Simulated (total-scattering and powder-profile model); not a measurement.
# What X-rays and neutrons weigh differently in As₂O₃

Arsenolite (As₂O₃) (space group Fd3̄m, No. 227); a = 11.073 Å. Both functions were computed from this structure, cut at Q = 24 Å⁻¹.

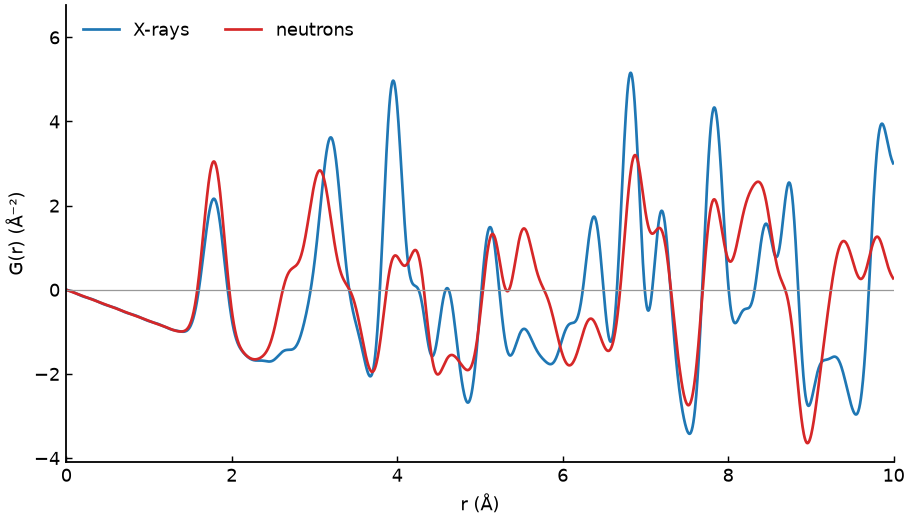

Every pair of atoms contributes at the same distance to both curves, but not with the same weight, since it counts by the product of what both atoms scatter. As–As pairs, nearest at 3.22 Å, have a weight of 3.36 with X-rays and 1.16 with neutrons (1 would be a pair of average scatterers). X-rays weigh atoms by their electrons (As 33 and O 8), neutrons by nuclear scattering lengths (As 6.6 fm and O 5.8 fm).
